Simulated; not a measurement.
## Formation energy and levels of the complex V_Al-H in Al2O3 (R-3c)

Charge states of V_Al-H in Al2O3 (R-3c), set against the band edges. Model: a cell of 80 host atoms with 1 Al taken out and 1 H put in.

Main program and level: unnamed code; place-levels on PBEsol runs: charge-transition levels and formation energies with image-charge correction and potential alignment at the atomic sites; PAW set soft_1.

Experimental background.

For Al2O3, alpha (corundum) (high-purity reference sample), “Multi-petahertz electron interference in Cr:Al2O3 solid-state material” (2018, pmc:5906618) quotes earlier work: band gap (optical band gap of host from absorption) 8.7 eV [literature value quoted for a high-purity sample; optical absorption edge, temperature …].

Most raw output is cut from this account.

**1. Set-up**

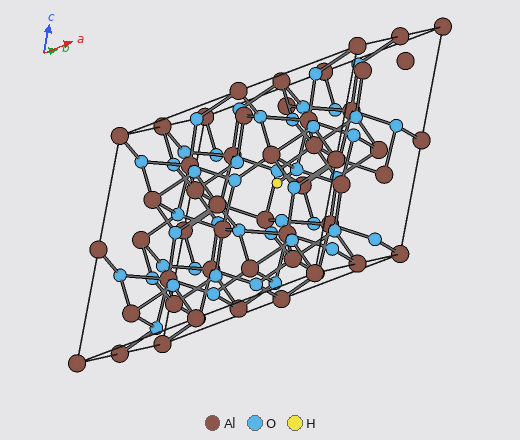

Start, viewed slightly off an axis; aluminium brown, oxygen blue, hydrogen yellow. Bonds to atoms that aren't drawn are left out. Some periodic images of atoms are drawn too.

The cell holds 80 atoms: 31 Al, 48 O and 1 H. Cell: a = 10.278 Å, b = 10.278 Å, c = 10.278 Å, α = 55.3°, β = 55.3°, γ = 55.3°. It derives from Al2O3 (space group R-3c). Nearest the centre at fractional (0.426, 0.426, 0.426): H80 at 0.87 Å, O48 at 1.86 Å, O19 at 1.86 Å, O25 at 1.86 Å, O46 at 1.97 Å, O24 at 1.97 Å, O17 at 1.97 Å, Al1 at 2.66 Å.

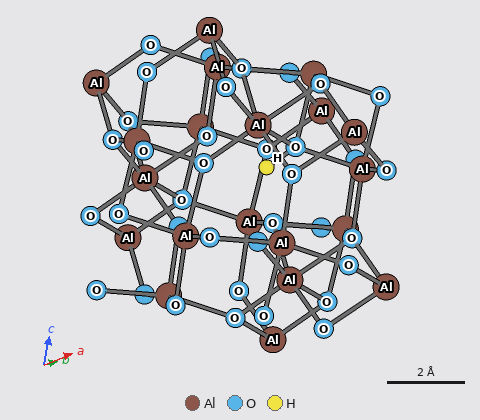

The atoms within 5 Å of the centre.

Screening for the image-charge correction: ε∞ = (3.29, 3.29, 3.26), ε0 = (9.66, 9.66, 11.75), from a response run on this crystal (DFPT, PBEsol) at that run's own cell.

The cell's shortest repeat is 9.5 Å.

**2. The runs of each charge state**

Levels follow from differences of total energies between charge states, each relaxed by itself.

Each atom starts 0.05 Å or so off its site in a random direction. Forces are taken at one point at (¼, ¼, ¼). The cell holds 2 electrons more than the neutral one, with a uniform background that keeps it neutral on the whole.

The sampling was tested on the host first: at the k-points planned (1x1x1 shifted 0.25 0.25 0.25) its energy lies 0.004 eV an atom from the dense-mesh value, under the bound of 0.02 eV set for this test; that bounds the host's error, not the defect's.

One of the inputs; charge, spin and start change from state to state.

Contents of qm2.relax/input.yaml:

```yaml
crystal:
  lattice:
    - [4.77330533, 2.75586912, 8.67524507]
    - [-4.77330533, 2.75586912, 8.67524507]
    - [0.0, -5.51173823, 8.67524507]
  atoms:
    - { symbol: Al, position: [0.3239766, 0.3239766, 0.3239766] }
    - { symbol: Al, position: [0.0739766, 0.0739766, 0.0739766] }
[... 7 atom lines left out ...]
    - { symbol: Al, position: [0.3239766, 0.3239766, 0.8239766] }
[... 4 atom lines left out ...]
    - { symbol: O, position: [0.47208415, 0.125, 0.77791585] }
[... 1 atom line left out ...]
    - { symbol: O, position: [0.375, 0.22208415, 0.52791585] }
[... 1 atom line left out ...]
    - { symbol: O, position: [0.27791585, 0.47208415, 0.625] }
    - { symbol: Al, position: [0.3239766, 0.8239766, 0.3239766] }
[... 3 atom lines left out ...]
    - { symbol: O, position: [0.22208415, 0.52791585, 0.375] }
    - { symbol: O, position: [0.47208415, 0.625, 0.27791585] }
[... 2 atom lines left out ...]
    - { symbol: O, position: [0.125, 0.77791585, 0.47208415] }
[... 3 atom lines left out ...]
    - { symbol: Al, position: [0.0739766, 0.5739766, 0.5739766] }
[... 4 atom lines left out ...]
    - { symbol: O, position: [0.375, 0.72208415, 0.52791585] }
[... 2 atom lines left out ...]
    - { symbol: Al, position: [0.8239766, 0.3239766, 0.3239766] }
[... 5 atom lines left out ...]
    - { symbol: O, position: [0.52791585, 0.375, 0.22208415] }
[... 1 atom line left out ...]
    - { symbol: O, position: [0.625, 0.27791585, 0.47208415] }
    - { symbol: O, position: [0.77791585, 0.47208415, 0.125] }
[... 2 atom lines left out ...]
    - { symbol: Al, position: [0.5739766, 0.0739766, 0.5739766] }
[... 3 atom lines left out ...]
    - { symbol: O, position: [0.52791585, 0.375, 0.72208415] }
[... 5 atom lines left out ...]
    - { symbol: Al, position: [0.5739766, 0.5739766, 0.0739766] }
[... 1 atom line left out ...]
    - { symbol: O, position: [0.72208415, 0.52791585, 0.375] }
[... 15 atom lines left out ...]
    - { symbol: H, position: [0.518791, 0.357068, 0.447435] }
  host:
    repeats: [2, 2, 2]
    atoms:
      - { symbol: Al, position: [0.6479532, 0.6479532, 0.6479532] }
      - { symbol: Al, position: [0.8520468, 0.8520468, 0.8520468] }
      # ... 8 more atoms of the perfect host
total_charge: -2
basis:
  ecutwfc: 420
  xc_grid: 2
hamiltonian:
  xc: pbesol
  pseudopotentials: { kind: paw, paw: { folder: soft_1 }, xc_functional: pbe }
kpoints:
  mp_grid: { grid: [1, 1, 1], shift: [0.25, 0.25, 0.25] }
scf:
  occupations: { method: fixed }
  max_iter: 60
output:
  forces: true
  charged_corrections:
    epsilon: [3.29, 3.29, 3.26]
    static_epsilon: [9.66, 9.66, 11.75]
    defect_position: [0.426023, 0.426023, 0.426023]
relax:
  f_tol: 0.02
  max_steps: 80
  random_displacement: { amplitude: 0.05, seed: 6040 }
checkpoint:
  write: "../qm2.relax.run"
  compress: false
  write_wavefunctions: true
  write_every: 100000
```

Run with:

```console
$ dft run input.yaml --threads 4 --pin off --max-ram 7536MiB --backend cpu --events-out ev --progress --plain --runs-dir out
```

The relaxed structure is kept and the sampling changed to a 2×2×2 shifted mesh.

The run of this state that the levels use, under PBEsol:

Contents of qm2.point/input.yaml:

```yaml
crystal:
  checkpoint: "../qm2.relax.run"
  host: checkpoint
total_charge: -2
basis:
  ecutwfc: 420
  xc_grid: 2
hamiltonian:
  xc: pbesol
  pseudopotentials: { kind: paw, paw: { folder: soft_1 }, xc_functional: pbe }
kpoints:
  mp_grid: { grid: [2, 2, 2], shift: [0.5, 0.5, 0.5] }
scf:
  occupations: { method: fermi_dirac, width: 0.01 }
  max_iter: 60
output:
  forces: true
  eigenvalues: true
  charged_corrections:
    epsilon: [3.29, 3.29, 3.26]
    static_epsilon: [9.66, 9.66, 11.75]
    defect_position: [0.426023, 0.426023, 0.426023]
  eigenstates: { localisation: true }
  populations: true
checkpoint:
  read: "../qm2.relax.run"
  write: "../qm2.point.run"
  compress: false
  write_wavefunctions: false
  write_every: 100000
```

Relaxations under PBEsol at one point at (¼, ¼, ¼); times on 4 threads of Intel Xeon Platinum 8259CL at 2.50GHz (Skylake/Cascade Lake), shared host:

| charge | moment (μB) | occupations | outcome | steps | largest displacement against the far atoms (Å) | time |
| --- | --- | --- | --- | --- | --- | --- |
| −2 | 0 | fixed | converged | 8 | 0.40 | 67 s |
| −2 | 2 | fixed | converged | 7 | 0.40 | 2.8 min |
| −1 | 1 | fixed | converged | 8 | 0.38 | 2.5 min |
| 0 | 0 | fixed | converged | 7 | 0.38 | 69 s |
| 0 | 2 | fixed | converged | 11 | 0.39 | 3.9 min |
| +1 | 1 | fixed | converged | 11 | 0.39 | 3.8 min |

Single points under PBEsol at a 2×2×2 shifted mesh; times on 4 threads of Intel Xeon Platinum 8259CL at 2.50GHz (Skylake/Cascade Lake), shared host:

| charge | moment (μB) | occupations | outcome | time |
| --- | --- | --- | --- | --- |
| −2 | 0 | fermi-dirac | converged | 59 s |
| −2 | 2 | fermi-dirac | converged | 2.4 min |
| −1 | 1 | fermi-dirac | converged | 3.3 min |
| 0 | 0 | fermi-dirac | converged | 85 s |
| 0 | 2 | fermi-dirac | converged | 3.5 min |
| +1 | 1 | fermi-dirac | converged | 2.8 min |

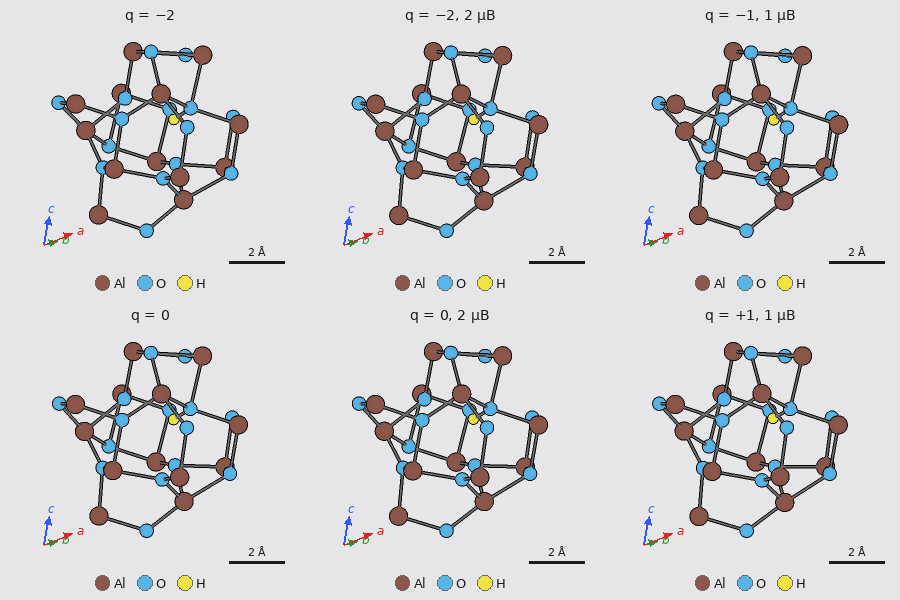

The structures near the centre after relaxation with PBEsol, by charge.

Distances (Å) from the ideal centre to the nearest atoms after relaxation with PBEsol:

```csv
charge,moment (μB),1.,2.,3.,4.,5.,6.
−2,0,H 1.02,O 1.87,O 1.96,O 1.97,O 2.11,O 2.12
−2,2,H 1.03,O 1.89,O 1.97,O 1.97,O 2.11,O 2.11
−1,1,H 1.03,O 1.89,O 1.97,O 1.98,O 2.11,O 2.11
0,0,H 1.03,O 1.88,O 1.98,O 1.99,O 2.10,O 2.12
0,2,H 1.03,O 1.88,O 1.97,O 1.98,O 2.11,O 2.12
+1,1,H 1.04,O 1.88,O 1.97,O 2.01,O 2.12,O 2.13
```

**3. Levels against the band edges, PBEsol**

A charged cell interacts with its images and the background, and its potential has another zero than the host's. place-levels removes the first by a point-charge model, screened by the static dielectric constant since the ions have relaxed around the charge, and the second by comparing potentials at atoms far from the defect.

The host is a run of the defect-free crystal in the same cutoffs, grids and k-points, so that basis and sampling errors cancel in part in the differences. The host is run in a cell of 10 atoms on a matching mesh. Its band edges are searched through the zone by a band path, so the gap is smaller than, or equal to, that on the mesh. Chemical potentials are energies per atom of Al (fcc) and H (H2 molecule), run with the same functional and cutoff.

Contents of levels.point.yaml:

```yaml
host:
  run: host.point.run
states: [qm2.point.run, qm2_M2.point.run, qm1_M1.point.run, q0.point.run, q0_M2.point.run, qp1_M1.point.run]
geometry_from:
  qm2.point.run: qm2.relax.run
  qm2_M2.point.run: qm2_M2.relax.run
  qm1_M1.point.run: qm1_M1.relax.run
  q0.point.run: q0.relax.run
  q0_M2.point.run: q0_M2.relax.run
  qp1_M1.point.run: qp1_M1.relax.run
  host.point.run: host.relax.run
chemical_potentials:
  Al:
    energy: -524.554572
    dataset: <sha256 of the dataset>
  H:
    energy: -15.609228
    dataset: "<sha256 of the dataset>"
epsilon: [3.29, 3.29, 3.26]
static_epsilon: [9.66, 9.66, 11.75]
vertical:
  - { from: qm2.point.run, to: qm2.point_neutral.run }
  - { from: qm2_M2.point.run, to: qm2_M2.point_neutral.run }
  - { from: qm1_M1.point.run, to: qm1_M1.point_neutral.run }
  - { from: qp1_M1.point.run, to: qp1_M1.point_neutral.run }
```

Run with:

```console
$ dft place-levels levels.point.yaml -- --threads 4 --pin off --max-ram 7536MiB
```

The job ended after 1.1 s (4 threads of Intel Xeon Platinum 8259CL at 2.50GHz (Skylake/Cascade Lake), shared host).

Levels between the charges placed, in eV above the valence top:

```csv
,gap (eV),(+1/0),(0/−1),(−1/−2)
PBEsol,6.04,-0.01,0.56,1.17
```

Corrections by state:

```csv
charge,moment (μB),image terms and alignment (eV),band filling (eV),ε used,"over the lowest of its charge, as the program ranks them, band filling apart (eV)"
+1,1.0,-0.105,-,"principal values (9.66, 9.66, 11.75)",0.000
0,2.0,0.000,-,-,0.000
−1,1.0,0.489,-,"principal values (9.66, 9.66, 11.75)",0.000
−2,0.0,1.382,-,"principal values (9.66, 9.66, 11.75)",0.000
0,0.0,0.000,-,-,0.148
−2,2.0,1.244,-,"principal values (9.66, 9.66, 11.75)",6.370
```

The charged structures listed were also run neutral, and place-levels reads from each pair, by the potential or the spins, how wide the charge is by which they differ; that can be the carrier of either run.

```csv
charge,rms radius (Å),spread where it is widest against the cell (Å),wide from (Å),reading
+1,3.4,2.13,1.36,wide
−1,4.1,2.68,1.36,wide
−2,3.9,2.51,1.36,wide
```

The neutral runs of these pairs need not share the spin of the lowest neutral state, and very wide values only mean spread over the cell.

From the program's caveats on the states, each cut to its opening words:

- charge +1 (1 μB): it parts from the run at its places by a charge that spreads by about 2.1 Å along one vector (1.4 Å or more is wide), by its potential at epsilon [3.29, 3.29, [...]
- charge +1 (1 μB), −1 (1 μB), 0, −2 (2 μB): its displacements don't fall off away from the defect: farther atoms stand 0.013 Å off the host's places
- charge 0 (2 μB): its displacements don't fall off away from the defect: farther atoms stand 0.011 Å off the host's places
- charge −1 (1 μB): it parts from the run at its places by a charge that spreads by about 2.7 Å along one vector (1.4 Å or more is wide), by its potential at epsilon [3.29, 3.29, [...]
- charge −2: it parts from the run at its places by a charge that spreads by about 2.5 Å along one vector (1.4 Å or more is wide), by its potential at epsilon [3.29, 3.29, [...]
- charge −2: its displacements don't fall off away from the defect: farther atoms stand 0.017 Å off the host's places
- charge −2 (2 μB): it parts from the run at its places by a charge that spreads by about 3.1 Å along one vector (1.4 Å or more is wide), by its potential at epsilon [3.29, 3.29, [...]
- charge −2 (2 μB): its moments are held at its close (magnetization.spin_locking), by a field of 3.409 eV a Bohr magneton, and its energy and levels are of the state that this [...]

The host's formation energy from the elements is -3.093 eV per atom; it sets how far the chemical potentials can move.

Limit set by the element alone; other compounds of these elements are not counted. Chemical potentials from the elements' reference states: Al 0.00 eV, O -5.15 eV, H 0.00 eV. Formation energy by charge state (Al-rich; gap 6.04 eV):

| charge | at valence top (eV) | at conduction bottom (eV) | correction included (eV) |
| --- | --- | --- | --- |
| +1 | 9.32 | 15.36 | -0.10 |
| 0 | 9.31 | 9.31 | 0.00 |
| −1 | 9.87 | 3.83 | 0.49 |
| −2 | 11.03 | -1.04 | 1.38 |

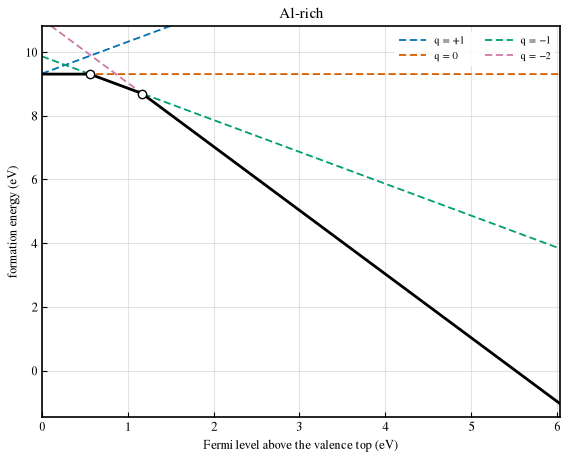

Formation energy against Fermi level; the thick line follows the lowest charge state and circles mark the transition levels.

Limit set by the element alone; other compounds of these elements are not counted. Chemical potentials from the elements' reference states: O 0.00 eV, Al -7.73 eV, H 0.00 eV. Formation energy by charge state (O-rich; gap 6.04 eV):

```csv
charge,at valence top (eV),at conduction bottom (eV),correction included (eV)
+1,1.59,7.63,-0.10
0,1.57,1.57,0.00
−1,2.13,-3.91,0.49
−2,3.30,-8.78,1.38
```

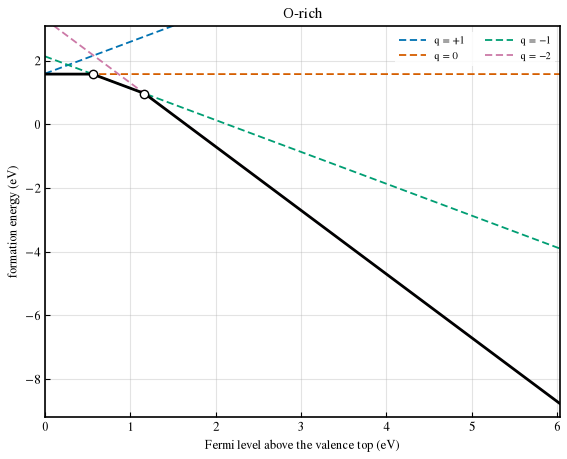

Formation energy against Fermi level; the thick line follows the lowest charge state and circles mark the transition levels.

**4. Effect of the sampling**

The relaxations' own energies give the levels at their sampling, for comparison.

Contents of levels.relax_mesh.yaml:

```yaml
host:
  run: host.relax.run
states: [qm2.relax.run, qm2_M2.relax.run, qm1_M1.relax.run, q0.relax.run, q0_M2.relax.run, qp1_M1.relax.run]
chemical_potentials:
  Al:
    energy: -524.554572
    dataset: <sha256 of the dataset>
  H:
    energy: -15.609228
    dataset: "<sha256 of the dataset>"
```

Run with:

```console
$ dft place-levels levels.relax_mesh.yaml -- --threads 4 --pin off --max-ram 7536MiB
```

Run time: 0.32 s. Hardware: 4 threads.

Levels between neighbouring charges, in eV above the valence top:

|  | gap (eV) | (+1/0) | (0/−1) | (−1/−2) |
| --- | --- | --- | --- | --- |
| one point at (¼, ¼, ¼) | 6.04 | -0.01 | 0.57 | 1.19 |
| a 2×2×2 shifted mesh | 6.04 | -0.01 | 0.56 | 1.17 |

Going from one point at (¼, ¼, ¼) to a 2×2×2 shifted mesh moves the levels that carry no band-filling term by up to 0.03 eV and formation energies against the elements by up to 0.05 eV.

**5. Summary of results**

| Quantity | Value |
| --- | --- |
| gap of the host | 6.04 eV (PBEsol) |
| level (plus 1/0) | 0.01 eV below the valence top |
| level (0/minus 1) | 0.56 eV above the valence top |
| level (minus 1/minus 2) | 1.17 eV above the valence top |
| lowest of the charges placed, just above the valence top (0.02 eV) | 0 |
| lowest of the charges placed, just below the conduction bottom (0.02 eV) | −2 |
| lowest formation energy at mid-gap of the charges run, Al-rich | 4.99 eV |
| lowest formation energy at mid-gap of the charges run, O-rich | -2.74 eV |

**Reading.** Of the charges placed (−2, −1, 0 and +1), the lowest changes at 0.56 eV (0/−1) and 1.17 eV (−1/−2) above the valence top, in a gap of 6.04 eV. (+1/0) lies 0.01 eV from a band edge, less than the doubt on such levels. Charges below −2 were not placed, so these runs say nothing of levels that involve them. States placed: +1 at 1 μB; 0 at 2 μB and 0 μB; −1 at 1 μB; −2 at 0 μB and 2 μB. Other spin states or structures, where not listed, weren't placed. H is taken at its element; compounds, which aren't counted here, bound the chemical potentials and would shift these formation energies. Going from one point at (¼, ¼, ¼) to a 2×2×2 shifted mesh moves the levels that carry no band-filling term by up to 0.03 eV and formation energies against the elements by up to 0.05 eV. What this leaves open: PBEsol makes the gap too small and tends to spread out bound carriers; where a gas molecule sets a chemical potential or the host's formation energy, its binding is uncorrected; force components of up to 0.14 eV/Å remain in a run at the final settings.

Computed beside measured:

| quantity | measured | PBEsol |
| --- | --- | --- |
| band gap (least gap of the host; the measured gap is an optical one, which needn't be the least gap) (eV) | 8.7 | 6.04 (-2.66 eV) |

Measured values from pmc:5906618 (2018).

Verdict: The band gap is off by -2.66 eV: a clear miss. Local and semilocal functionals usually give gaps below the measured ones. An optical gap can lie under the band gap by the exciton's binding. Zero-point and thermal motion shift the measured gap.

[Logs are printed without paths, hosts, clocks, repeated set-up lines and the standing remarks that a program may print on its own settings, such as how far it seeks lower states.]

[Hosts, paths, dates, database ids (printed as entryN), source tags and the programs' standing remarks are cut or masked in the printed files.]

[Where a table of states has a column of steps, it counts the stored structures, which are thinned; the runs took as many ionic steps or more.]

[A defect's name tells the site on which it was built; relaxed atoms can leave that site.]

[For some hosts the program warned that the k-mesh of the response run may be too coarse for force constants and the static dielectric constant; such warnings are not shown here.]
